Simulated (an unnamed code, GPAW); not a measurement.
# MoI2O2 (model structure) sheet: optical absorption

A sheet has no bulk dielectric constant, so the results for MoI2O2 (model structure) are given per area. The structure is a model built here, which may or may not match a known phase. The cell is first relaxed with the unnamed code.

Main program and level: GPAW 26.7.0; DFT, PBE, plane-wave PAW (GPAW data sets), scalar-relativistic, RPA, optical limit.

### Step 1. The starting structure

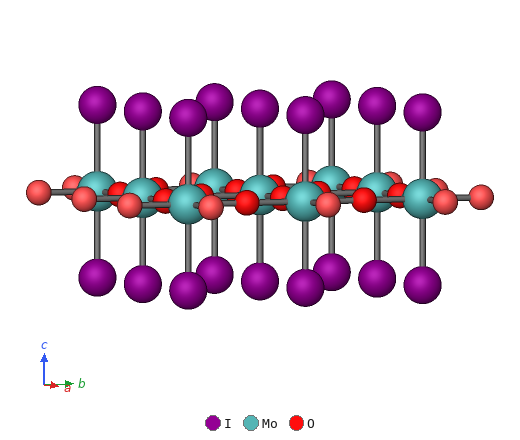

Start, viewed from the side, with the c axis up; iodine purple, molybdenum teal, oxygen red. 2×2×1 cells are drawn. Some periodic images of atoms are drawn too.

The cell holds 5 atoms: 2 I, 1 Mo and 2 O. Cell: a = 3.701 Å, b = 3.856 Å, c = 34.355 Å, α = 90.0°, β = 90.0°, γ = 90.0°. All W replaced by Mo in a single layer of WI2O2. Vacuum lies along c. The height across the vacuum is the one that the program set for its solve, not the one typed.

### Step 2. Relaxation

The structure was built or cut out here, so it is relaxed before any spectrum is computed.

This step: DFT, PBE, plane-wave PAW, default files, scalar-relativistic, relaxation (unnamed code).

input.yaml reads:

```yaml
crystal:
  lattice:
    - [3.70121734, 0.0, 0.0]
    - [0.0, 3.85574741, 0.0]
    - [0.0, 0.0, 21.34500075]
  atoms:
    - { symbol: I, position: [0.0, 0.0, 0.62362897] }
    - { symbol: I, position: [0.0, 0.0, 0.37637103] }
    - { symbol: Mo, position: [0.0, 0.0, 0.5] }
    - { symbol: O, position: [0.5, 0.0, 0.5] }
    - { symbol: O, position: [0.0, 0.5, 0.5] }
  periodic: [true, true, false]
kpoints:
  mp_grid: { grid: [6, 6, 1] }
scf:
  occupations: { method: fermi_dirac, width: 0.05 }
hamiltonian:
  xc: pbe
output:
  forces: true
  stress: true
relax:
  f_tol: 0.02
  max_steps: 50
  cell: {}
```

The run is started by

```
$ dft run input.yaml --threads 1 --pin off --max-ram 4096MiB --backend cpu --events-out ev --progress --plain --runs-dir out
```

Numbers of over 12 decimals in the logs are rounded to 6 here.

What it wrote:

```text
Warning: crystal.periodic: the lattice vector that does not repeat stood 0.000° off the slab's normal, 21.345 Å along it as the deck builds it. The run solves the slab on a vector along the normal, 34.355 Å long, with every atom where it was (on the deck's vector they left 16.07 Å outside them, and the widest stretch free of ions among them is 2.64 Å). A fractional position that the run reports is one of the run's ce [...]
crystal.periodic: the lattice vector that does not repeat stood 0.000° off the slab's normal, 21.345 Å along it as the deck builds it. The run solves the slab on a vector along the normal, 34.355 Å long, with every atom where it was (on the deck's vector they left 16.07 Å outside them, and the widest stretch free of ions among them is 2.64 Å). A fractional position that the run reports is one of the run's cell, which [...]
Engine: dft, x86_64-unknown-linux-gnu
Pseudopotentials: kind: paw
Pseudopotential: I, paw, valence charge 17, recommended cutoff 420 eV (normal), I.paw
Pseudopotential: Mo, paw, valence charge 14, recommended cutoff 420 eV (normal), Mo.paw
Pseudopotential: O, paw, valence charge 6, recommended cutoff 420 eV (normal), O.paw
Functional definition: PBE
  parameter kappa = 0.804
  parameter beta = 0.066725
  exchange = pbe_x(kappa = kappa, mu = beta*pi^2/3)
  correlation = pbe_c(beta = beta)
Crystal: 5 atoms, lattice volume = 490.285 Å³
Basis set: ecut = 420 eV, 9551 PW (Γ), exchange–correlation on 50×54×480 points (8 copies of the dense FFT grid, shifted against one another)
Bands: 36, of which v1, the nominal top of the filled ones, is band 30 counted from 1 (29 counted from 0)
Symmetry: 8 space group operations
Space group: Pmmm (ITA 47), of the structure as read, at distance tolerance 7.9e-5 Å
k-points: 16 of 36
Non-local potential: I, projectors of the file, l = 0: 2, l = 1: 2, l = 2: 2, l = 3: 2
Non-local potential: Mo, projectors of the file, l = 0: 3, l = 1: 2, l = 2: 2, l = 3: 1
Non-local potential: O, projectors of the file, l = 0: 2, l = 1: 2, l = 2: 1
PAW form: soft (Blöchl's): semilocal exchange-correlation on the pseudo side does not see the compensation charge
PAW one-centre angular grid: I, 590 points (default); XC on 64 Gauss nodes
PAW one-centre angular grid: Mo, 590 points (default); XC on 64 Gauss nodes
PAW one-centre angular grid: O, 110 points (default); XC on 64 Gauss nodes
Initial density: superposition of atomic densities (neutral atoms: chi_scale 0, normalization atom), corrected by the library's trained network
Initial wavefunctions: pseudopotential atomic-orbital guess
Functional: x = pbe(κ = 0.804, μ = 0.219515), c = pbe(β = 0.066725)
SCF iter   1: F=—  HF=-21117.276084 eV  |F-HF|=—  |Δ(HF+E_count)|=         —  Δρ=4.85e-3  dr2=5.79e-1  ethr=1.77e-3  ⟨swp⟩=13.4  Hψ=3598  notcnv=0  defer=1
preconditioner: auto → LDOS  [metal: Δε(μ)=0.076 eV  Ē_g=8.932 eV  σ=0.050 eV  W_gap=0.34  n_scr=60 (ndim 8)  ℏωp=9.3 eV  f_vac=0.739  D(μ)=0.69/eV (n_scr^D=4)  β→1.0]
SCF iter   2: F=—  HF=-21117.642416 eV  |F-HF|=—  |Δ(HF+E_count)|=   3.66e-1  Δρ=1.48e-2  dr2=5.79e0  ethr=9.65e-4  ⟨swp⟩=5.7  Hψ=1549  notcnv=0  defer=16  recentre
SCF iter   3: F=—  HF=-21117.227440 eV  |F-HF|=—  |Δ(HF+E_count)|=   4.15e-1  Δρ=2.39e-3  dr2=1.16e-1  ethr=9.65e-4  ⟨swp⟩=4.6  Hψ=1205  notcnv=0  defer=3
SCF iter   4: F=—  HF=-21117.217703 eV  |F-HF|=—  |Δ(HF+E_count)|=   9.74e-3  Δρ=1.05e-3  dr2=8.82e-3  ethr=1.94e-4  ⟨swp⟩=3.6  Hψ=994  notcnv=0  defer=4
SCF iter   5: F=—  HF=-21117.215367 eV  |F-HF|=—  |Δ(HF+E_count)|=   2.34e-3  Δρ=3.57e-4  dr2=1.58e-3  ethr=1.47e-5  ⟨swp⟩=3.3  Hψ=1156  notcnv=0  defer=5
SCF iter   6: F=—  HF=-21117.215256 eV  |F-HF|=—  |Δ(HF+E_count)|=   1.11e-4  Δρ=1.15e-4  dr2=7.36e-5  ethr=2.64e-6  ⟨swp⟩=2.4  Hψ=886  notcnv=0  defer=5
SCF iter   7: F=—  HF=-21117.215220 eV  |F-HF|=—  |Δ(HF+E_count)|=   3.56e-5  Δρ=4.76e-5  dr2=8.76e-6  ethr=1.23e-7  ⟨swp⟩=3.0  Hψ=1039  notcnv=0  defer=5
SCF iter   8: F=—  HF=-21117.215222 eV  |F-HF|=—  |Δ(HF+E_count)|=   1.44e-6  Δρ=2.68e-5  dr2=8.52e-6  ethr=1.46e-8  ⟨swp⟩=2.9  Hψ=1125  notcnv=0  defer=5
SCF iter   9: F=—  HF=-21117.215221 eV  |F-HF|=—  |Δ(HF+E_count)|=   3.09e-7  Δρ=6.54e-6  dr2=1.76e-7  ethr=1.42e-8  ⟨swp⟩=1.8  Hψ=698  notcnv=0  defer=5
SCF iter  10: F=-21117.215221 eV  HF=-21117.215221 eV  |F-HF|=5.22e-8  |Δ(HF+E_count)|=   1.26e-7  Δρ=1.95e-6  dr2=2.71e-8  ethr=1.67e-10  ⟨swp⟩=6.9  Hψ=2476  notcnv=0
SCF 1 converged in 10 iterations: F = -21117.215221 eV  dr2 = 2.71e-8
  greatest PAW one-centre occupation: 0.999 electrons in one spin orbital (limit 2), on the I atom at site 1 (counted from 0), in its partial waves of l = 2
relax step   1: F+E_penalty+E_count = -21117.21522137 eV  Δ(F+E_penalty+E_count) = +0.000e0 eV  max|allowed force component| = 1.015e0 eV/Å  Δτ_max = 0.0000 Å  P = +2.481 N/m  Ω = 490.285 Å³  fix = [c, alpha, beta]  reactions: c +0.000 N/m  (10 SCF iters, dr2 threshold 1.00e-7 eV, accepted)
Crystal: 5 atoms, lattice volume = 496.247 Å³
Basis set: ecut = 420 eV, 9643 PW (Γ), exchange–correlation on 50×54×480 points (8 copies of the dense FFT grid, shifted against one another)
Initial density: handed on by an earlier stage of this run
Initial wavefunctions: those handed on with the density
iter 1 solved again at ethr=7.66e-4 eV; its pass at ethr=3.10e-3 eV (dr2=4.60e-1 eV) is discarded
SCF iter   1: F=—  HF=-21117.380013 eV  |F-HF|=—  |Δ(HF+E_count)|=         —  Δρ=5.25e-3  dr2=4.53e-1  ethr=7.66e-4  ⟨swp⟩=2.2  Hψ=3841  notcnv=0
preconditioner: auto → LDOS  [metal: Δε(μ)=0.069 eV  Ē_g=7.503 eV  σ=0.050 eV  W_gap=0.31  n_scr=64 (ndim 8)  ℏωp=8.8 eV  f_vac=0.727  D(μ)=1.03/eV (n_scr^D=6)  β→1.0]
SCF iter   2: F=—  HF=-21117.664673 eV  |F-HF|=—  |Δ(HF+E_count)|=   2.85e-1  Δρ=1.47e-2  dr2=5.55e0  ethr=7.54e-4  ⟨swp⟩=5.0  Hψ=1372  notcnv=0  defer=4  recentre
SCF iter   3: F=—  HF=-21117.352528 eV  |F-HF|=—  |Δ(HF+E_count)|=   3.12e-1  Δρ=2.93e-3  dr2=1.39e-1  ethr=7.54e-4  ⟨swp⟩=4.3  Hψ=1180  notcnv=0  defer=9
SCF iter   4: F=—  HF=-21117.344178 eV  |F-HF|=—  |Δ(HF+E_count)|=   8.35e-3  Δρ=6.82e-4  dr2=3.52e-3  ethr=2.31e-4  ⟨swp⟩=2.5  Hψ=866  notcnv=0  defer=9
SCF iter   5: F=—  HF=-21117.343413 eV  |F-HF|=—  |Δ(HF+E_count)|=   7.64e-4  Δρ=3.13e-4  dr2=1.85e-3  ethr=5.86e-6  ⟨swp⟩=3.4  Hψ=1183  notcnv=0  defer=9
SCF iter   6: F=—  HF=-21117.343342 eV  |F-HF|=—  |Δ(HF+E_count)|=   7.12e-5  Δρ=1.03e-4  dr2=6.33e-5  ethr=3.08e-6  ⟨swp⟩=1.4  Hψ=578  notcnv=0  defer=9
SCF iter   7: F=—  HF=-21117.343325 eV  |F-HF|=—  |Δ(HF+E_count)|=   1.72e-5  Δρ=3.18e-5  dr2=3.94e-6  ethr=1.05e-7  ⟨swp⟩=3.2  Hψ=1136  notcnv=0  defer=8
[...]
iter 1 solved again at ethr=3.57e-5 eV; its pass at ethr=3.10e-3 eV (dr2=2.14e-2 eV) is discarded
SCF iter   1: F=—  HF=-21117.394042 eV  |F-HF|=—  |Δ(HF+E_count)|=         —  Δρ=1.47e-3  dr2=2.38e-2  ethr=3.57e-5  ⟨swp⟩=2.4  Hψ=3425  notcnv=0
preconditioner: auto → LDOS  [metal: Δε(μ)=0.065 eV  Ē_g=7.549 eV  σ=0.050 eV  W_gap=0.30  n_scr=64 (ndim 8)  ℏωp=8.8 eV  f_vac=0.731  D(μ)=2.31/eV (n_scr^D=10)  β→1.0]
SCF iter   2: F=—  HF=-21117.395652 eV  |F-HF|=—  |Δ(HF+E_count)|=   1.61e-3  Δρ=1.39e-3  dr2=4.03e-2  ethr=3.57e-5  ⟨swp⟩=3.8  Hψ=1375  notcnv=0
SCF iter   3: F=—  HF=-21117.392094 eV  |F-HF|=—  |Δ(HF+E_count)|=   3.56e-3  Δρ=2.34e-4  dr2=5.46e-4  ethr=3.57e-5  ⟨swp⟩=3.8  Hψ=1189  notcnv=0
SCF iter   4: F=—  HF=-21117.392037 eV  |F-HF|=—  |Δ(HF+E_count)|=   5.73e-5  Δρ=8.72e-5  dr2=2.87e-5  ethr=9.10e-7  ⟨swp⟩=3.4  Hψ=1167  notcnv=0
SCF iter   5: F=—  HF=-21117.392033 eV  |F-HF|=—  |Δ(HF+E_count)|=   4.08e-6  Δρ=2.22e-5  dr2=1.63e-6  ethr=4.78e-8  ⟨swp⟩=2.8  Hψ=1040  notcnv=0
SCF iter   6: F=-21117.392033 eV  HF=-21117.392033 eV  |F-HF|=2.72e-7  |Δ(HF+E_count)|=   4.64e-7  Δρ=6.66e-6  dr2=1.02e-7  ethr=8.33e-10  ⟨swp⟩=7.1  Hψ=2575  notcnv=0
SCF 3 converged in 6 iterations: F = -21117.392033 eV  dr2 = 1.02e-7
relax step   3: F+E_penalty+E_count = -21117.39203334 eV  Δ(F+E_penalty+E_count) = -4.871e-2 eV  max|allowed force component| = 1.563e-1 eV/Å  Δτ_max = 0.0597 Å  P = +0.003 N/m  Ω = 495.941 Å³  energy of the carried Pulay correction = -1.816e-3 eV  fix = [c, alpha, beta]  reactions: c +0.000 N/m  (6 SCF iters, dr2 threshold 5.00e-7 eV, accepted)
[...]
relax step   4: F+E_penalty+E_count = -21117.39637016 eV  Δ(F+E_penalty+E_count) = -4.337e-3 eV  max|allowed force component| = 2.144e-4 eV/Å  Δτ_max = 0.0224 Å  P = -0.268 N/m  Ω = 497.377 Å³  energy of the carried Pulay correction = -2.274e-3 eV  fix = [c, alpha, beta]  reactions: c -0.000 N/m  (6 SCF iters, dr2 threshold 5.00e-7 eV, accepted)
[...]
relax step   5: F+E_penalty+E_count = -21117.39699438 eV  Δ(F+E_penalty+E_count) = -6.242e-4 eV  max|allowed force component| = 9.899e-4 eV/Å  Δτ_max = 0.0005 Å  P = +0.027 N/m  Ω = 496.219 Å³  energy of the carried Pulay correction = -1.905e-3 eV  fix = [c, alpha, beta]  reactions: c +0.000 N/m  (5 SCF iters, dr2 threshold 8.55e-8 eV, accepted)
[...]
relax step   6: F+E_penalty+E_count = -21117.40001810 eV  Δ(F+E_penalty+E_count) = -3.024e-3 eV  max|allowed force component| = 9.994e-4 eV/Å  Δτ_max = 0.0000 Å  P = +0.070 N/m  Ω = 496.219 Å³  fix = [c, alpha, beta]  reactions: c +0.000 N/m  stress off target by 1.18e-1 N/m on what of the cell is left free  SCF on the basis re-selected at this cell (its energy is not comparable with the rows above)  (8 SCF iters)
[...]
relax step   7: F+E_penalty+E_count = -21117.39995811 eV  Δ(F+E_penalty+E_count) = +5.999e-5 eV  max|allowed force component| = 2.759e-5 eV/Å  Δτ_max = 0.0000 Å  P = +0.001 N/m  Ω = 496.492 Å³  energy of the carried Pulay correction = -8.843e-5 eV  fix = [c, alpha, beta]  reactions: c +0.000 N/m  (5 SCF iters, dr2 threshold 1.50e-8 eV, accepted)
iter 1 solved again at ethr=8.43e-7 eV; its pass at ethr=3.10e-3 eV (dr2=5.06e-4 eV) is discarded
SCF iter   1: F=—  HF=-21117.400089 eV  |F-HF|=—  |Δ(HF+E_count)|=         —  Δρ=2.45e-5  dr2=1.70e-7  ethr=8.43e-7  ⟨swp⟩=5.4  Hψ=5619  notcnv=0
eigensolver tolerance schedule: the retry pair's looser diagonalisation over-reported the residual by 2977.68 of it (diagonalisation noise at 4.26 of the residual, at the tolerance the schedule requests for it); recorded, not acted on — ethr = c·dr2/N_el stays at c = 1.0e-1
preconditioner: auto → LDOS  [metal: Δε(μ)=0.090 eV  Ē_g=7.567 eV  σ=0.050 eV  W_gap=0.37  n_scr=64 (ndim 8)  ℏωp=8.8 eV  f_vac=0.732  D(μ)=1.84/eV (n_scr^D=8)  β→1.0]
SCF iter   2: F=—  HF=-21117.400070 eV  |F-HF|=—  |Δ(HF+E_count)|=   1.83e-5  Δρ=8.95e-6  dr2=4.65e-7  ethr=2.83e-10  ⟨swp⟩=5.0  Hψ=1913  notcnv=0
SCF iter   3: F=—  HF=-21117.400070 eV  |F-HF|=—  |Δ(HF+E_count)|=   6.47e-9  Δρ=3.29e-6  dr2=1.97e-8  ethr=2.83e-10  ⟨swp⟩=2.4  Hψ=850  notcnv=0
SCF iter   4: F=—  HF=-21117.400070 eV  |F-HF|=—  |Δ(HF+E_count)|=   4.47e-7  Δρ=1.28e-6  dr2=1.20e-8  ethr=3.29e-11  ⟨swp⟩=3.9  Hψ=1366  notcnv=0
SCF iter   5: F=—  HF=-21117.400070 eV  |F-HF|=—  |Δ(HF+E_count)|=   3.42e-8  Δρ=1.10e-6  dr2=4.93e-9  ethr=2.00e-11  ⟨swp⟩=3.2  Hψ=1173  notcnv=0
SCF iter   6: F=—  HF=-21117.400070 eV  |F-HF|=—  |Δ(HF+E_count)|=   3.81e-7  Δρ=1.92e-7  dr2=2.42e-10  ethr=8.22e-12  ⟨swp⟩=2.5  Hψ=836  notcnv=0
SCF iter   7: F=—  HF=-21117.400070 eV  |F-HF|=—  |Δ(HF+E_count)|=   7.54e-8  Δρ=5.50e-8  dr2=2.42e-11  ethr=1.00e-12  ⟨swp⟩=2.3  Hψ=862  notcnv=0
SCF iter   8: F=-21117.400070 eV  HF=-21117.400070 eV  |F-HF|=2.62e-10  |Δ(HF+E_count)|=  7.28e-11  Δρ=1.01e-8  dr2=1.02e-12  ethr=1.00e-12  ⟨swp⟩=8.8  Hψ=3149  notcnv=0
SCF 8 converged in 8 iterations: F = -21117.400070 eV  dr2 = 1.02e-12
relax step   8: F+E_penalty+E_count = -21117.40007032 eV  Δ(F+E_penalty+E_count) = -1.122e-4 eV  max|allowed force component| = 6.865e-6 eV/Å  Δτ_max = 0.0000 Å  P = +0.001 N/m  Ω = 496.492 Å³  fix = [c, alpha, beta]  reactions: c +0.000 N/m  stress off target by 3.26e-3 N/m on what of the cell is left free  SCF on the basis re-selected at this cell (its energy is not comparable with the rows above)  (8 SCF iters)
basis re-selected at this cell: Δ(F+E_penalty+E_count) = -1.122e-4 eV, ΔP = +0.000 N/m vs the last step (what re-selecting the basis moved, of the pressure what is left beyond the Pulay correction that the steps carried, after the strain that the cell walked since its last selection, with what the two solves' SCF thresholds leave and, on support functions, any second-order correction that the steps lacked; it is no m [...]
SCF converged after 8 iterations
Free energy (F): -21117.400070 eV
Harris-Foulkes:  -21117.400070 eV  (|F-HF|=2.62e-10)
Internal energy: -21117.384607 eV  (E = F + TS)
E sigma→0 (E₀):  -21117.392339 eV
Entropy (-TS):   -0.015463 eV (-3.093 meV/atom)
Fermi energy:    -5.261124 eV
--- Per-component energies (eV) ---
  E_band       = -1758.401740
  E_kinetic    = 1160.560584
  E_local      = -145126.865422  (includes V_loc(G=0)·N_el)
  E_nonlocal   = 52.867968
  E_hartree    = 71933.700768
  E_xc         = -583.096152
  E_vxc        = -668.852639  (∫ρ·V_xc dr)
  E_paw        = -13146.670085  (= ΣΔE_a)
  E_vpaw       = -1043.518834  (= ΣTr[D̂ρ^β])
  E_aug_tail   = 0.004880  (compensation charges beyond the density's cutoff)
  E_ewald      = 64592.112851
  E_smearing   = -0.015463  (= −TS)
  E_closure    = 0.000000  (closes the sum)
  Σ components = -21117.400070   (vs F -21117.400070, Δ=0.00e0)
--- Forces (eV/Å), atoms counted from 1 ---
  atom   1  I      0.00000000    -0.00000000    -0.00000687
  atom   2  I      0.00000000     0.00000000     0.00000687
  atom   3  Mo     0.00000000     0.00000000     0.00000000
  atom   4  O     -0.00000000     0.00000000     0.00000000
  atom   5  O      0.00000000     0.00000000     0.00000000
  max |Σ_I F_I| component: 9.47e-30 eV/Å
--- 2D stress c σ (N/m, compression-positive) ---
        0.003261       0.000000       0.000000
        0.000000      -0.001203       0.000000
        0.000000       0.000000       0.000000
  P = ½ c Tr σ = 0.0010 N/m
--- Relaxed structure (6 steps of the walk, 6 accepted, 2 SCFs on fresh bases) ---
  F+E_penalty+E_count = -21117.40007032 eV   max|allowed force component| = 6.865e-6 eV/Å   (the final SCF, on the basis selected at the relaxed cell)
  cell:  # Å, volume = 496.4918 Å³
    - [3.801484, 0, 0]
    - [0, 3.801574, 0]
    - [0, 0, 34.355442]
  atoms:
    - { symbol: I, position: [-1.518865581512482e-18, 0, 0.390408] }
    - { symbol: I, position: [1.5188655815124823e-18, 0, 0.230891] }
    - { symbol: Mo, position: [0, 0, 0.310649] }
    - { symbol: O, position: [0.500000, 0, 0.310649] }
    - { symbol: O, position: [0, 0.500000, 0.310649] }
```

It took 1.8 min on 1 thread of Intel Xeon Platinum 8488C (Sapphire Rapids), shared host; peak memory 0.78 GiB.

With the open boundary the program solves in a cell lengthened to 34.4 Å along the normal; volumes below are of that cell.

Relaxation path:

```csv
step,energy less that of the first step (eV),largest force component (eV/Å),volume (Å³)
1,0.0000,1.0153,490.29
2,-0.1281,0.5154,496.25
3,-0.1768,0.1563,495.94
4,-0.1811,0.0002,497.38
5,-0.1818,0.0010,496.22
6*,-0.1848,0.0010,496.22
7,-0.1847,0.0000,496.49
8*,-0.1848,0.0000,496.49
```

Relaxation steps marked * repeat the geometry before them on a plane-wave basis chosen anew for their cell, so energy and pressure can jump there.

Forces are held to the 8 operations that the run works with; a distortion that breaks them can't arise in this run.

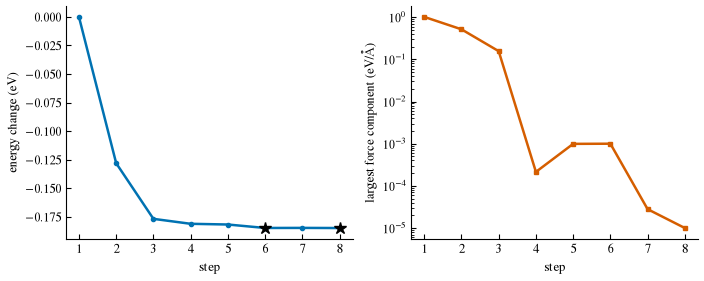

Energy and largest force along the relaxation. Stars mark steps on a basis chosen anew.

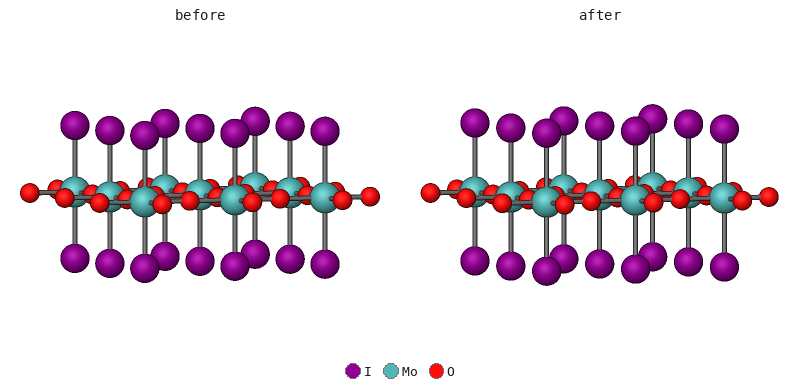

Before and after, at one scale.

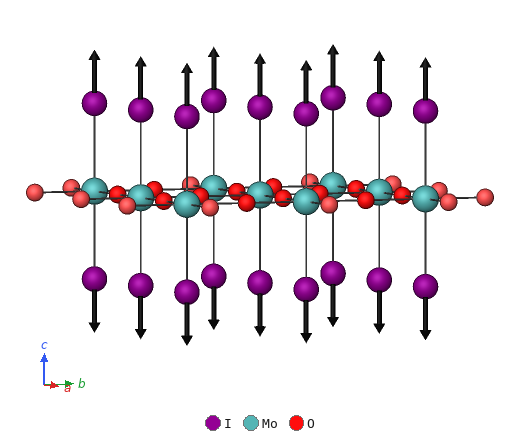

Displacements in the relaxation, exaggerated, measured against the changing cell; the longest in the cell stands for 0.10 Å. 2×2×1 cells are drawn. Some periodic images of atoms are drawn too.

```csv
cell as run,before,after,change
a (Å),3.701,3.801,+2.7 %
b (Å),3.856,3.802,-1.4 %
```

The atoms that moved most (Å, along periodic axes as changes of fractional coordinates times the final cell, across vacuum about the mean position):

```csv
atom,dx,dy,dz,length
I2,0.000,0.000,-0.101,0.101
I1,0.000,0.000,0.101,0.101
```

The relaxed structure:

```cif
data_structure
_symmetry_space_group_name_H-M 'P 1'
_symmetry_Int_Tables_number 1
_cell_length_a 3.8015
_cell_length_b 3.8016
_cell_length_c 34.3554
_cell_angle_alpha 90.000
_cell_angle_beta 90.000
_cell_angle_gamma 90.000
_cell_volume 496.49
loop_
_atom_site_label
_atom_site_type_symbol
_atom_site_fract_x
_atom_site_fract_y
_atom_site_fract_z
_atom_site_occupancy
I1 I 0.00000 0.00000 0.39041 1
I2 I 0.00000 0.00000 0.23089 1
Mo3 Mo 0.00000 0.00000 0.31065 1
O4 O 0.50000 0.00000 0.31065 1
O5 O 0.00000 0.50000 0.31065 1
```

(Continued in part 2 of 2.)

[Machine, clock and banner lines and Python warnings are left out of the logs.]

[Logs are printed without paths, hosts, clocks, repeated set-up lines and the standing remarks that a program may print on its own settings, such as how far it seeks lower states.]

[Hosts, paths, dates, database ids (printed as entryN), source tags and the programs' standing remarks are cut or masked in the printed files.]
